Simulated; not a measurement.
**Ge53W: single-point calculation (part 1 of 2)**

The run: single-point calculation of Ge53W (defect cell, 54 atoms in the cell). Method and program: DFT PBE, scalar-relativistic, plane waves, PAW, spin-polarised.

The structure derives from an entry of the Crystallography Open Database.

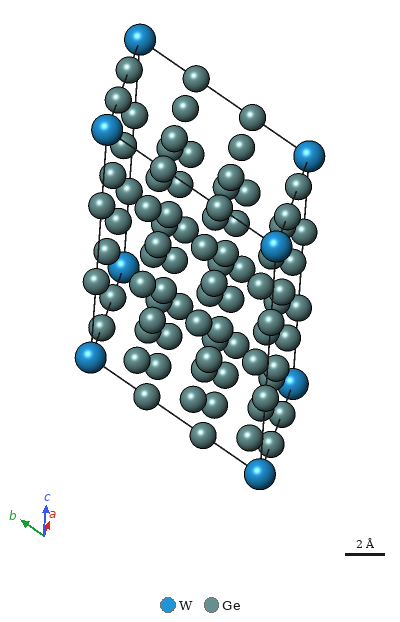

Fig. 1: The structure (spheres-only view of the cell of the calculation, seen at an oblique angle). An atom can appear more than once, as a periodic image.

**Key numbers**

```csv
quantity,value
outcome,converged
electrons treated,756
free energy,−237997.3420 eV
Fermi energy,8.638 eV
gap on the k-point mesh,0.17 eV
net moment of the cell,2.00 μB
integrated absolute moment,2.35 μB
largest force (length of the vector),0.013 eV/Å
hardware,"8 threads of Arm Neoverse V2, 24 GiB of memory available, shared host"
wall time,2.2 min (CPU time 17 min)
peak memory,3.2 GiB
```

**Remarks**

Warnings of the run: the state was not tested for a lower one. So coarse a mesh can miss the band edges, so the true gap of this method can be much smaller, or zero. Spin–orbit coupling is left out, which matters for W. The k-point mesh is coarse for a cell of this size, so the results may not be converged.

**The input**
```yaml
crystal:
  lattice:
    - [0.0, 8.48673, 8.48673]
    - [8.48673, 0.0, 8.48673]
    - [8.48673, 8.48673, 0.0]
  atoms:
    - { symbol: W, position: [0.0004460777, -0.0003278333, 2.76442e-05], spin: 0.83 }
    - { symbol: Ge, position: [-0.001217678, -0.0011457857, 0.3346768969] }
    - { symbol: Ge, position: [-0.0012501208, -0.0011240134, 0.6677655948] }
    - { symbol: Ge, position: [-0.0012414492, 0.3346577047, -0.0010679035] }
    - { symbol: Ge, position: [0.0005256642, 0.3330757981, 0.3331559438] }
    - { symbol: Ge, position: [-0.0011849529, 0.3346342101, 0.6675305357] }
    - { symbol: Ge, position: [-0.0011914784, 0.6675716379, -0.0009699306] }
    - { symbol: Ge, position: [-0.0011724168, 0.667589531, 0.3346047832] }
    - { symbol: Ge, position: [-0.0002216485, 0.6667744129, 0.666754373] }
    - { symbol: Ge, position: [0.3343413356, -0.001124156, -0.0009603899] }
    - { symbol: Ge, position: [0.3329304009, 0.0008955928, 0.3331521397] }
    - { symbol: Ge, position: [0.3342298589, -0.0010983079, 0.6678977424] }
    - { symbol: Ge, position: [0.3330102136, 0.3328978065, 0.0009479147] }
    - { symbol: Ge, position: [0.3330375869, 0.3329423778, 0.3331383676] }
    - { symbol: Ge, position: [0.3333357848, 0.3333332747, 0.6666778054] }
    - { symbol: Ge, position: [0.3344259739, 0.6675379851, -0.0009193588] }
    - { symbol: Ge, position: [0.333415204, 0.6664557038, 0.3335419511] }
    - { symbol: Ge, position: [0.3333713582, 0.6664914653, 0.6666853157] }
    - { symbol: Ge, position: [0.66772035, -0.0011085106, -0.0010581982] }
    - { symbol: Ge, position: [0.667696574, -0.0010712525, 0.3343628872] }
    - { symbol: Ge, position: [0.6665594568, -0.00030663, 0.6668556193] }
    - { symbol: Ge, position: [0.6676236669, 0.3345444753, -0.0011081105] }
    - { symbol: Ge, position: [0.6664819178, 0.3333830611, 0.3334077128] }
    - { symbol: Ge, position: [0.6664545343, 0.3333842834, 0.666676747] }
    - { symbol: Ge, position: [0.6665195435, 0.6669562539, -0.0002073266] }
    - { symbol: Ge, position: [0.6664415894, 0.6665505256, 0.3335045947] }
    - { symbol: Ge, position: [0.6664999571, 0.6669134646, 0.6667851818] }
    - { symbol: Ge, position: [0.0830060624, 0.0834515932, 0.0834036902], spin: 0.2 }
    - { symbol: Ge, position: [0.0824067031, 0.0825107868, 0.4175762691] }
    - { symbol: Ge, position: [0.0830017078, 0.0833998964, 0.750259239], spin: 0.2 }
    - { symbol: Ge, position: [0.0825168697, 0.4173584884, 0.0826367524] }
    - { symbol: Ge, position: [0.0825058649, 0.4174127798, 0.4173476712] }
    - { symbol: Ge, position: [0.083413846, 0.4169672456, 0.7497567733] }
    - { symbol: Ge, position: [0.0832523792, 0.749901723, 0.0834262931], spin: 0.2 }
    - { symbol: Ge, position: [0.0834998888, 0.7497100534, 0.4170044505] }
    - { symbol: Ge, position: [0.0834843075, 0.749741812, 0.74985349] }
    - { symbol: Ge, position: [0.4175496242, 0.0823405679, 0.0825675392] }
    - { symbol: Ge, position: [0.4174857829, 0.0823786792, 0.417626626] }
    - { symbol: Ge, position: [0.4167682765, 0.0835217053, 0.7499003349] }
    - { symbol: Ge, position: [0.4174741764, 0.417304114, 0.0825844366] }
    - { symbol: Ge, position: [0.416422291, 0.4163848693, 0.4165742474] }
    - { symbol: Ge, position: [0.4163885444, 0.416349577, 0.7507031966] }
    - { symbol: Ge, position: [0.4167923765, 0.749730631, 0.0837023299] }
    - { symbol: Ge, position: [0.416333034, 0.750638131, 0.4165474288] }
    - { symbol: Ge, position: [0.4167550754, 0.7497490404, 0.7499016118] }
    - { symbol: Ge, position: [0.7508454042, 0.0832063807, 0.0829868072], spin: 0.2 }
    - { symbol: Ge, position: [0.7496090964, 0.0835330493, 0.4170041895] }
    - { symbol: Ge, position: [0.7495814639, 0.0835226307, 0.7498149836] }
    - { symbol: Ge, position: [0.7495681271, 0.4171319177, 0.0835181343] }
    - { symbol: Ge, position: [0.7502814255, 0.416474514, 0.4165887032] }
    - { symbol: Ge, position: [0.7496289583, 0.4171136299, 0.7497215227] }
    - { symbol: Ge, position: [0.7496241333, 0.7497780233, 0.0836411848] }
    - { symbol: Ge, position: [0.7496176516, 0.7497840983, 0.4170073916] }
    - { symbol: Ge, position: [0.7499623444, 0.7499480132, 0.7500216207] }
magnetization:
  spin_polarized: true
basis:
  ecutwfc: 420
  fft_grid_basis: typed
kpoints:
  mp_grid: { grid: [1, 1, 1] }
hamiltonian:
  xc: pbe
  pseudopotentials: { kind: paw }
scf:
  occupations: { method: gaussian, width: 0.05 }
output:
  forces: true
  stress: false
  eigenvalues: true
  bader: true
  write_density: true
  volumetric_format: npy
  populations: true
```

Command:
```bash
dft run input.yaml --threads 8 --pin off --max-ram 16384MiB --backend cpu --events-out ev --progress --plain --runs-dir out
```

**Log**
```
Engine: dft, aarch64-unknown-linux-gnu
Pseudopotentials: kind: paw
Pseudopotential: W, paw, valence charge 14, recommended cutoff 420 eV (normal), W.paw
Pseudopotential: Ge, paw, valence charge 14, recommended cutoff 420 eV (normal), Ge.paw
Functional definition: PBE
  parameter kappa = 0.804
  parameter beta = 0.06672455060314922
  exchange = pbe_x(kappa = kappa, mu = beta*pi^2/3)
  correlation = pbe_c(beta = beta)
Crystal: 54 atoms, lattice volume = 1222.506 Å³
Basis set: ecut = 420 eV, 23973 PW (Γ), exchange–correlation on 162×162×162 points (8 copies of the dense FFT grid, shifted against one another)
Bands: 455, of which v1, the nominal top of the filled ones, is band 378 counted from 1 (377 counted from 0)
Symmetry: 1 space group operations
Space group: P1 (ITA 1), of the structure as read, at distance tolerance 1.1e-4 Å
Magnetic group: BNS 1.1 (UNI 1), of the structure as read, at distance tolerance 1.1e-4 Å
k-points: 1
Non-local potential: W, projectors of the file, l = 0: 3, l = 1: 2, l = 2: 2, l = 3: 1
Non-local potential: Ge, projectors of the file, l = 0: 2, l = 1: 2, l = 2: 3, l = 3: 1
PAW form: soft (Blöchl's): semilocal exchange-correlation on the pseudo side does not see the compensation charge
PAW one-centre angular grid: W, 590 points (default); XC on 64 Gauss nodes
PAW one-centre angular grid: Ge, 590 points (default); XC on 64 Gauss nodes
Initial density: superposition of atomic densities (chi_scale 0.1, normalization cell)
Starting moments: Σ|m| = 1.63 μB on 5 of 54 sites
Initial wavefunctions: pseudopotential atomic-orbital guess
Functional: x = pbe(κ = 0.804, μ = 0.2195149727645171), c = pbe(β = 0.06672455060314922)
iter 1 solved again at ethr=2.19e-3 eV; its pass at ethr=3.10e-3 eV (dr2=1.66e1 eV) is discarded
SCF iter   1: F=—  HF=-237992.883485 eV  |F-HF|=—  |Δ(HF+E_count)|=         —  Δρ=1.97e-2 (↑1.97e-2 ↓1.95e-2)  dr2=1.68e1  dr2_m=4.77e-2  M=1.737 μB ∫|m|=1.774 μB  β_m=0.30  ethr=2.19e-3  ⟨swp⟩=2.0  Hψ=3946  notcnv=0
Mixer restart at iter 1: flushing history
preconditioner: auto → Resta (q_TF=auto, 2.518 Å⁻¹)  ε∞=2.7  [insulator: Δε(μ)=0.055 eV  Ē_g=22.254 eV  σ=0.050 eV  W_gap=0.55  n_scr=330 (ndim 8)  ℏωp=29.0 eV  f_vac=0.000  D(μ)=47.06/eV (n_scr^D=338)  ε∞_Penn≈2.7]
spin=Collinear: Resta preconditioning applied to the charge; magnetization (m = ρ↑ − ρ↓) channel mixes plain (no charge-response kernel on spin).
SCF iter   2: F=—  HF=-237994.541372 eV  |F-HF|=—  |Δ(HF+E_count)|=    1.66e0  Δρ=1.49e-2 (↑1.49e-2 ↓1.48e-2)  dr2=9.84e0  dr2_m=2.26e-2  M=1.717 μB ∫|m|=1.764 μB  β_m=0.65  ethr=2.19e-3  ⟨swp⟩=1.0  Hψ=910  notcnv=0
preconditioner: auto → Kerker (q_TF=auto, 2.518 Å⁻¹)  [metal: Δε(μ)=0.048 eV  Ē_g=22.296 eV  σ=0.050 eV  W_gap=0.49  n_scr=330 (ndim 8)  ℏωp=29.0 eV  f_vac=0.001  D(μ)=50.44/eV (n_scr^D=410)]
spin=Collinear: Kerker preconditioning applied to the charge; magnetization (m = ρ↑ − ρ↓) channel mixes plain (no charge-response kernel on spin).
SCF iter   3: F=—  HF=-237997.266982 eV  |F-HF|=—  |Δ(HF+E_count)|=    2.73e0  Δρ=2.42e-3 (↑2.25e-3 ↓2.42e-3)  dr2=9.88e-1  dr2_m=2.66e-3  M=1.828 μB ∫|m|=1.953 μB  β_m=0.73  ethr=1.30e-3  ⟨swp⟩=3.0  Hψ=1239  notcnv=0  defer=67
SCF iter   4: F=—  HF=-237997.304859 eV  |F-HF|=—  |Δ(HF+E_count)|=   3.79e-2  Δρ=2.56e-3 (↑1.43e-3 ↓2.56e-3)  dr2=3.77e-1  dr2_m=1.85e-2  M=1.985 μB ∫|m|=2.193 μB  β_m=0.74  ethr=1.31e-4  ⟨swp⟩=2.0  Hψ=1714  notcnv=0  defer=129
SCF iter   5: F=—  HF=-237997.304756 eV  |F-HF|=—  |Δ(HF+E_count)|=   1.03e-4  Δρ=1.10e-3 (↑6.25e-4 ↓1.10e-3)  dr2=9.53e-2  dr2_m=3.34e-3  M=1.999 μB ∫|m|=2.306 μB  β_m=0.87  ethr=4.99e-5  ⟨swp⟩=2.0  Hψ=1690  notcnv=0  defer=129
preconditioner: auto → Resta (q_TF=auto, 2.518 Å⁻¹)  ε∞=2.7  [insulator: Δε(μ)=0.181 eV  Ē_g=22.272 eV  σ=0.050 eV  W_gap=0.99  n_scr=330 (ndim 8)  ℏωp=29.0 eV  f_vac=0.080  D(μ)=2.02/eV (n_scr^D=0)  ε∞_Penn≈2.7]
spin=Collinear: Resta preconditioning applied to the charge; magnetization (m = ρ↑ − ρ↓) channel mixes plain (no charge-response kernel on spin).
SCF iter   6: F=—  HF=-237997.338397 eV  |F-HF|=—  |Δ(HF+E_count)|=   3.36e-2  Δρ=4.85e-4 (↑4.85e-4 ↓4.54e-4)  dr2=5.19e-2  dr2_m=2.75e-5  M=1.992 μB ∫|m|=2.312 μB  β_m=0.77  ethr=1.26e-5  ⟨swp⟩=2.0  Hψ=1760  notcnv=0  defer=129
SCF iter   7: F=—  HF=-237997.340279 eV  |F-HF|=—  |Δ(HF+E_count)|=   1.88e-3  Δρ=1.84e-4 (↑1.84e-4 ↓1.50e-4)  dr2=2.39e-3  dr2_m=1.29e-5  M=1.997 μB ∫|m|=2.332 μB  β_m=0.88  ethr=6.87e-6  ⟨swp⟩=2.0  Hψ=1055  notcnv=0  defer=129
SCF iter   8: F=—  HF=-237997.341895 eV  |F-HF|=—  |Δ(HF+E_count)|=   1.62e-3  Δρ=7.11e-5 (↑6.46e-5 ↓7.11e-5)  dr2=4.36e-4  dr2_m=3.62e-6  M=1.997 μB ∫|m|=2.339 μB  β_m=0.82  ethr=3.16e-7  ⟨swp⟩=2.0  Hψ=1668  notcnv=0  defer=129
SCF iter   9: F=—  HF=-237997.341998 eV  |F-HF|=—  |Δ(HF+E_count)|=   1.03e-4  Δρ=2.37e-5 (↑2.12e-5 ↓2.37e-5)  dr2=3.19e-5  dr2_m=6.22e-7  M=1.998 μB ∫|m|=2.341 μB  β_m=0.77  ethr=5.77e-8  ⟨swp⟩=2.0  Hψ=1663  notcnv=0  defer=129
SCF iter  10: F=—  HF=-237997.341962 eV  |F-HF|=—  |Δ(HF+E_count)|=   3.53e-5  Δρ=8.64e-6 (↑8.56e-6 ↓8.64e-6)  dr2=5.85e-6  dr2_m=1.75e-8  M=1.998 μB ∫|m|=2.342 μB  β_m=0.76  ethr=4.22e-9  ⟨swp⟩=2.0  Hψ=1660  notcnv=0  defer=129
SCF iter  11: F=—  HF=-237997.341969 eV  |F-HF|=—  |Δ(HF+E_count)|=   7.17e-6  Δρ=3.91e-6 (↑3.58e-6 ↓3.91e-6)  dr2=7.83e-7  dr2_m=3.39e-8  M=1.998 μB ∫|m|=2.342 μB  β_m=0.85  ethr=7.73e-10  ⟨swp⟩=2.0  Hψ=1660  notcnv=0  defer=129
SCF iter  12: F=—  HF=-237997.341971 eV  |F-HF|=—  |Δ(HF+E_count)|=   1.33e-6  Δρ=1.42e-6 (↑1.31e-6 ↓1.42e-6)  dr2=1.61e-7  dr2_m=6.89e-10  M=1.998 μB ∫|m|=2.342 μB  β_m=0.76  ethr=1.04e-10  ⟨swp⟩=2.5  Hψ=1668  notcnv=0  defer=129
SCF iter  13: F=—  HF=-237997.341971 eV  |F-HF|=—  |Δ(HF+E_count)|=   4.31e-8  Δρ=8.18e-7 (↑5.29e-7 ↓8.18e-7)  dr2=4.07e-8  dr2_m=9.90e-10  M=1.998 μB ∫|m|=2.342 μB  β_m=0.79  ethr=2.12e-11  ⟨swp⟩=2.0  Hψ=1660  notcnv=0  defer=129
SCF iter  14: F=-237997.341971 eV  HF=-237997.341971 eV  |F-HF|=5.24e-10  |Δ(HF+E_count)|=   3.67e-8  Δρ=3.37e-7 (↑2.54e-7 ↓3.37e-7)  dr2=8.40e-9  dr2_m=1.20e-10  M=1.998 μB ∫|m|=2.342 μB  ethr=5.38e-12  ⟨swp⟩=8.5  Hψ=4658  notcnv=0
SCF 1 converged in 14 iterations: F = -237997.341971 eV  dr2 = 8.40e-9
  greatest PAW one-centre occupation: 1.000 electrons in one spin orbital (limit 2), on the W atom at site 0 (counted from 0), in its partial waves of l = 0
```

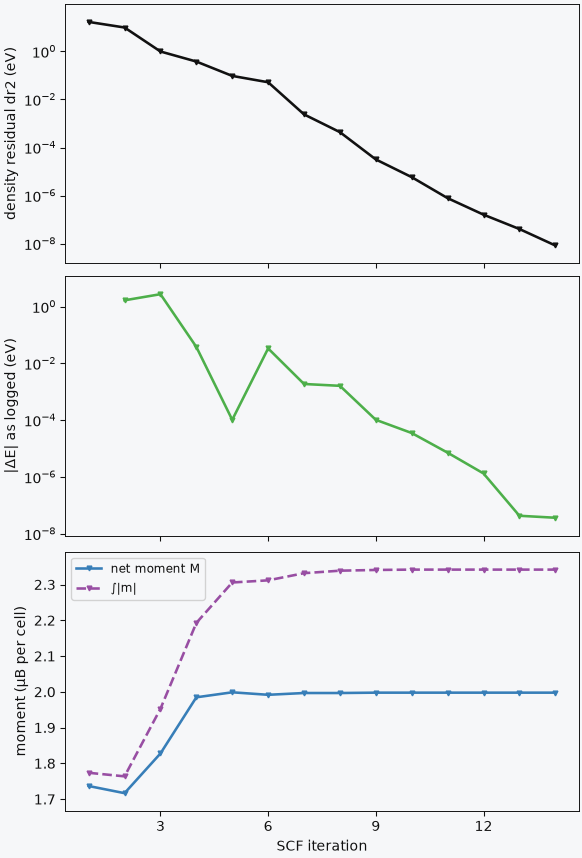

Fig. 2: Convergence of the self-consistent field: density residual dr2, size of the energy change and magnetic moment against the SCF iteration. The residual falls at every step. The net moment goes from 1.7 to 2.0 μB per cell.

```
SCF converged after 14 iterations
Magnetization: 1.9977 μB (378.9988 up, 377.0012 down)
Absolute magnetization: 2.3474 μB (∫|ρ↑−ρ↓|, with the PAW one-centre terms)
Spin contamination: 0.0252 ħ² per cell (⟨S²⟩ above its minimum at these occupations)
Per-site moments (μB) at R_I (Å): [(0.8328137870020262, 1.0089738851877905), (0.012743089726015748, 1.007153016194998), (0.012720183607251705, 1.007113261849033), (0.012461646288963965, 1.007276687183327), (-0.000246561858935277, 1.0115743204557661), (0.012507285425189045, 1.0072055027923614), (0.012441500230924923, 1.0072824021545432), (0.012472027117793265, 1.0073466384011862), (-0.0031094150153186755, 1.0095782182310618), (0.013133603674441573, 1.0071314127544695), (-0.00017313072522716022, 1.0116277842651409), (0.013113581113870815, 1.0071851409996853), (-0.00020005541985536064, 1.0115762711476872), (-0.00020238910702148383, 1.0116504735262264), (6.558670015658803e-5, 1.0098255689900204), (0.012829347100634957, 1.00729116937197), (0.0001597885314589299, 1.0099388214745784), (0.00016226200898612113, 1.010011434123684), (0.01324939464607142, 1.0070296588417273), (0.01325945803097234, 1.0071523732669367), (-0.0031134536975580595, 1.0095578800996126), (0.01295997931066962, 1.0072078111462643), (-8.011481948795375e-5, 1.0099816069458505), (-7.927694904250048e-5, 1.0100286419368285), (-0.0031085286839155216, 1.0094884063941523), (1.6396087083687348e-5, 1.0100351299268366), (-0.003106423181539723, 1.0095097833358455), (-0.010821864096448662, 1.0094414838061225), (-0.0014862185111444693, 1.0113181804614004), (-0.010818536951695152, 1.009655478248289), (-0.0013892496517580455, 1.0112532882217133), (-0.001385090339545984, 1.0113053595517465), (0.004910777606988611, 1.0072055027923614), (-0.01065741670583578, 1.0096610047676646), (0.0049245406342683, 1.007153016194998), (0.004928512361887057, 1.007113261849033), (-0.0016213667299601715, 1.011278034130146), (-0.001599109338869443, 1.0114392945704835), (0.005656155323561727, 1.0071314127544695), (-0.0015374170032722728, 1.0111948457480804), (4.611054697405708e-6, 1.0108307662758067), (2.9442450752129274e-6, 1.0108579046361403), (0.00536868905304719, 1.0071559915380432), (-7.232924767700802e-5, 1.011020481317004), (0.005375639530381409, 1.0071851409996853), (-0.011047691293076981, 1.0089738851877905), (0.005652194482062633, 1.0072074590816336), (0.0056417455888322894, 1.0070821755723658), (0.005352393123269982, 1.0072078111462643), (0.00012095995452119951, 1.0108796722668525), (0.0053436885333713775, 1.0072559375805665), (0.005356628435070014, 1.0070296588417273), (0.005360793791330722, 1.0071523732669367), (-0.00045026157075276865, 1.0095097833358455)]
Free energy (F): -237997.341971 eV
Harris-Foulkes:  -237997.341971 eV  (|F-HF|=5.24e-10)
Internal energy: -237997.337642 eV  (E = F + TS)
E sigma→0 (E₀):  -237997.339806 eV
Entropy (-TS):   -0.004329 eV (-0.080 meV/atom)
Fermi energy:    8.637688 eV
--- Per-component energies (eV) ---
  E_band       = -8004.350002
  E_kinetic    = 6398.235634
  E_local      = -132117.498586  (includes V_loc(G=0)·N_el)
  E_nonlocal   = 22239.790388
  E_hartree    = 57980.547852
  E_xc         = -4270.612346
  E_vxc        = -3663.537888  (∫ρ·V_xc dr)
  E_paw        = -115677.180138  (= ΣΔE_a)
  E_vpaw       = -16822.461301  (= ΣTr[D̂ρ^β])
  E_aug_tail   = 0.018903  (compensation charges beyond the density's cutoff)
  E_ewald      = -72550.639350
  E_smearing   = -0.004329  (= −TS)
  E_closure    = 0.000000  (closes the sum)
  Σ components = -237997.341971   (vs F -237997.341971, Δ=0.00e0)
```
